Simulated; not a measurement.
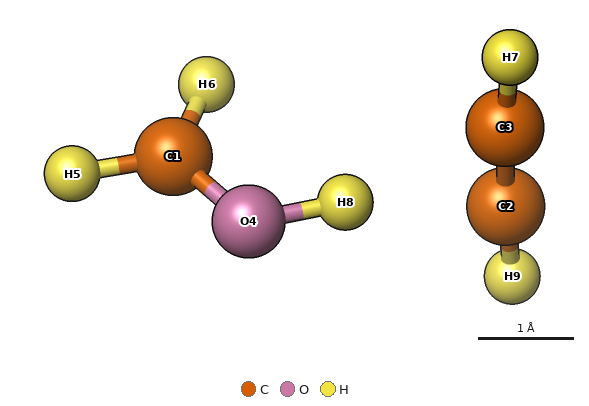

*The structure (ball-and-stick view, seen at a tilt; atoms are numbered from 1 in the order of the input).*

# Run report: C3H5O (charge +1), single-point calculation

System: C3H5O, charge +1.
Method: RKS PBE0-D4/def2-TZVPP.

The geometry comes from this level: PBE0-D4/def2-TZVP.

**Output**
```
Functional definition: PBE0
  name "PBE0"
  cite "Adamo & Barone, J. Chem. Phys. 110, 6158 (1999) doi:10.1063/1.478522"
  cite "Perdew, Burke & Ernzerhof, Phys. Rev. Lett. 77, 3865 (1996) doi:10.1103/PhysRevLett.77.3865"
  parent pbe
  parameter a = 0.25
  parameter kappa = 0.804
  parameter beta = 0.06672455060314922
  exchange = (1 - a)*pbe_x(kappa = kappa, mu = beta*pi^2/3) + a*exact_x
  correlation = pbe_c(beta = beta)
986 factors; their error is unknown
mean field evaluation 1: about -5214.0247 eV, gradient 7.4e1 eV
mean field evaluation 2: about -5207.0506 eV, gradient 9.5e1 eV
mean field evaluation 4: about -5224.3258 eV, gradient 3.5e0 eV
mean field evaluation 8: about -5224.3532 eV, gradient 3.5e-2 eV
mean field evaluation 16: about -5224.3574 eV, gradient 2.4e-5 eV
mean field -5224.35736749 eV, -191.9915920585 hartree, gradient 2.4e-5 eV, S^2 0.000000; 0 other end points of the search recorded, 0 dependent functions left out
reference -5224.35739528 eV, -191.9915930800 hartree; 15, 15 occupied and 179, 179 virtual orbitals, 986 factors
Total energy: -5224.43804976 eV, -191.9945570774 hartree
```

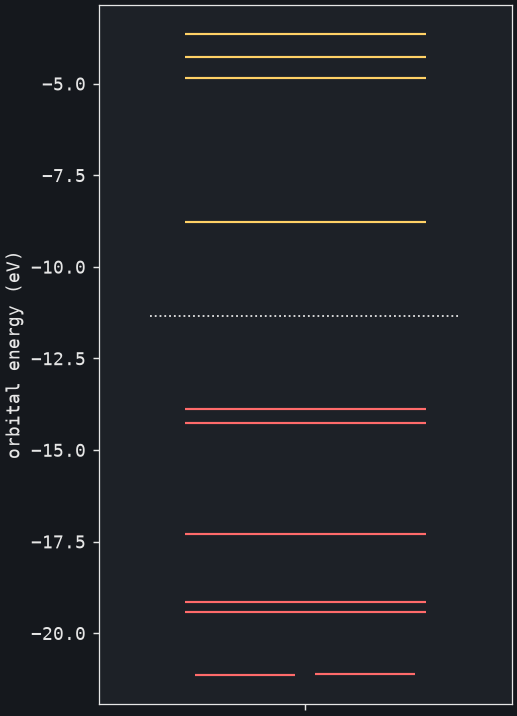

*Orbital energies near the frontier; the dotted line parts filled from empty levels, and levels within 0.02 eV of each other stand side by side.*

Highest filled −13.89 eV, lowest empty −8.78 eV, 5.11 eV apart.

This output came from the following input.

**Input file**
```yaml
crystal:
  periodic: [false, false, false]
  atoms:
    - {symbol: C, position_ang: [-0.159251, 1.527280, -0.917278]}
    - {symbol: C, position_ang: [-0.495192, -1.447175, 0.995812]}
    - {symbol: C, position_ang: [0.602795, -1.619855, 0.536032]}
    - {symbol: O, position_ang: [0.248649, 1.213401, 0.200556]}
    - {symbol: H, position_ang: [-0.107975, 2.582552, -1.191149]}
    - {symbol: H, position_ang: [-0.557079, 0.776954, -1.607728]}
    - {symbol: H, position_ang: [1.581349, -1.827900, 0.154769]}
    - {symbol: H, position_ang: [0.183251, 0.187670, 0.428756]}
    - {symbol: H, position_ang: [-1.468152, -1.347767, 1.431355]}
basis:
  gaussian: {orbitals: def2-TZVPP}
total_charge: 1
hamiltonian: {xc: pbe0, dispersion: d4}
output: {orbitals: {seedname: orbitals}}
```

Run as:
```bash
dft run in.yaml --threads 2 --pin off --events-out ev --progress --plain --max-ram 4352MiB
```

**Results in brief**

- outcome: converged
- total energy: −5224.4380 eV
- mean-field energy: −5224.3574 eV
- dispersion energy: −0.0807 eV
- SCF solution under orbital rotations: stable
- HOMO: −13.89 eV
- LUMO: −8.78 eV
- hardware: 2 threads of Arm Neoverse V2, 23 GiB of memory available, shared host
- wall time: 2.1 s (CPU time 4 s)
- peak memory: 0.34 GiB
